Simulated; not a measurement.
# Formation energy of K_Zn in ZnS

K on a Zn site (K_Zn) in ZnS (F4̄3m), in a supercell of 54 atoms. The energies are r²SCAN results of an electronic-structure code. Formation energies are given with chemical potentials of the pure elements. For Zn that is the Zn-rich limit. Other conditions shift all charge states alike, by an amount that depends on the compounds of K too. Each straight piece belongs to one charge state, whose charge is the slope; dots mark the transition levels.

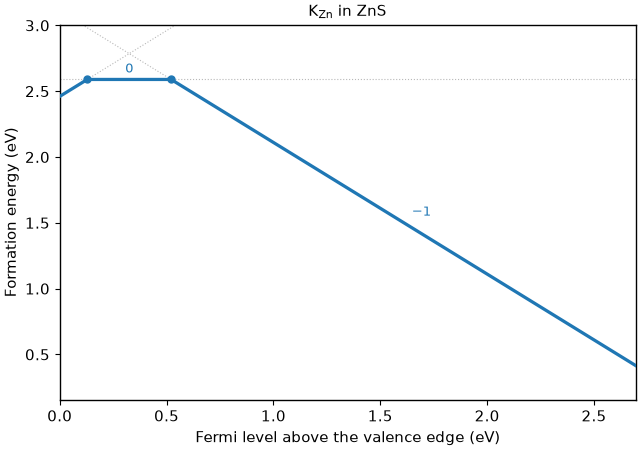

As the Fermi level rises through the gap, the lowest state goes +1 → 0 → −1. The transition levels are ε(+1/0) = 0.13 eV and ε(0/−1) = 0.52 eV, counted from the valence edge. ε(+1/0) lies so close to a band edge that a cell of 54 atoms can't tell it from a shallow level.

Charge states from +1 to −1 were run. Charged states carry corrections for the periodic images and the potential's zero, of up to 0.15 eV. The gap is 2.70 eV in r²SCAN, as a rule still less than the measured one. The chemical potential of K is that of the pure element; where a compound with the host's elements holds it more firmly, the true limit is lower, which raises all these energies alike and leaves the levels alone.

Unless a measurement is named, the values are calculated.

Wall times in the study that this comes from, which may hold more runs than are used here, all on 4 threads of Arm Neoverse V1, shared host:

| run | level | formula | atoms | charge | k-mesh | cutoff | runs | wall time |
| --- | --- | --- | --- | --- | --- | --- | --- | --- |
| relaxation of atoms | r2SCAN | KZn26S27 | 54 | -1 | 1×1×1 | 500 eV | 1 | 3.2 min |
| relaxation of atoms | r2SCAN, spin-polarised | KZn26S27 | 54 | 0 | 1×1×1 | 500 eV | 1 | 17 min |
| relaxation of atoms | r2SCAN | KZn26S27 | 54 | +1 | 1×1×1 | 500 eV | 1 | 10 min |
| relaxation of atoms | r2SCAN, spin-polarised | KZn26S27 | 54 | +1 | 1×1×1 | 500 eV | 1 | 16 min |
| relaxation of atoms and bands | r2SCAN | ZnS | 2 | 0 | 3×3×3 | 500 eV | 1 | 2.8 s |
| SCF, from a saved state | r2SCAN | KZn26S27 | 54 | -1 | 2×2×2 | 500 eV | 1 | 3.7 min |
| SCF, from a saved state | r2SCAN, spin-polarised | KZn26S27 | 54 | 0 | 2×2×2 | 500 eV | 3 | 7.7 to 10 min each |
| SCF and fields at the nuclei, from a saved state | r2SCAN, spin-polarised | KZn26S27 | 54 | 0 | 2×2×2 | 500 eV | 1 | 11 min |
| SCF, from a saved state | r2SCAN | KZn26S27 | 54 | +1 | 2×2×2 | 500 eV | 1 | 3.3 min |
| SCF and fields at the nuclei, from a saved state | r2SCAN, spin-polarised | KZn26S27 | 54 | +1 | 2×2×2 | 500 eV | 1 | 8.7 min |
| SCF and bands | r2SCAN | ZnS | 2 | 0 | 6×6×6 | 500 eV | 1 | 2.7 s |
| place-levels (post-processing) | r2SCAN | KZn26S27 | 54 | 0 | – | – | 1 | 0.5 s |

Each time is that of one step. Some steps read the files of earlier runs, which need not all be listed here.
